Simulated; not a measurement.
# Structure of TlFe₃Te₃

TlFe₃Te₃ in the hexagonal space group P6₃/m, a = 9.202 Å and c = 4.171 Å. The picture shows the structure after relaxing cell and atoms with PBE with D3(BJ) dispersion.

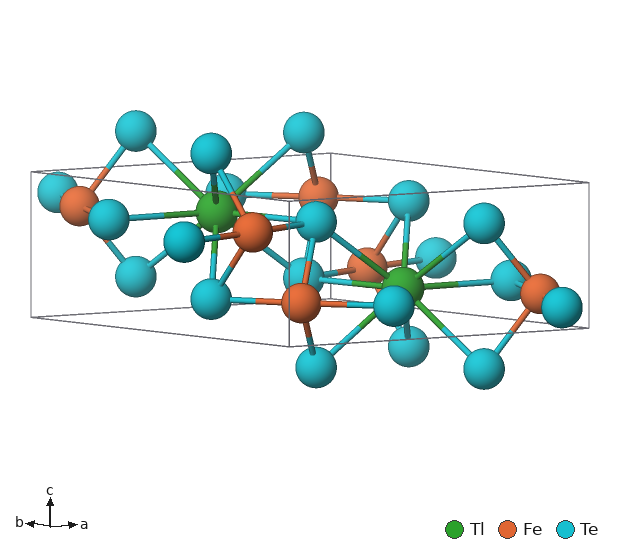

Thin lines mark the conventional cell. Atoms beyond the cell are drawn where they complete the neighbours of those inside.

Around each Tl lie nine Te, at the corners of a tricapped trigonal prism, 3.40–3.45 Å away. Around each Fe lie four Te, 2.66–2.68 Å away. Each Te is bound to four Fe and three Tl. The bonds link all atoms into one three-dimensional net.

The conventional cell holds 2 formula units in 305.8 Å³, which makes a density of 8.20 g/cm³.

Measured cost: 14 min on 4 threads of Arm Neoverse V1, shared host (cell relaxation, PBE+D3(BJ), spin-polarised, TlFe3Te3, 14 atoms, k-mesh 6×6×8, cutoff 420 eV).
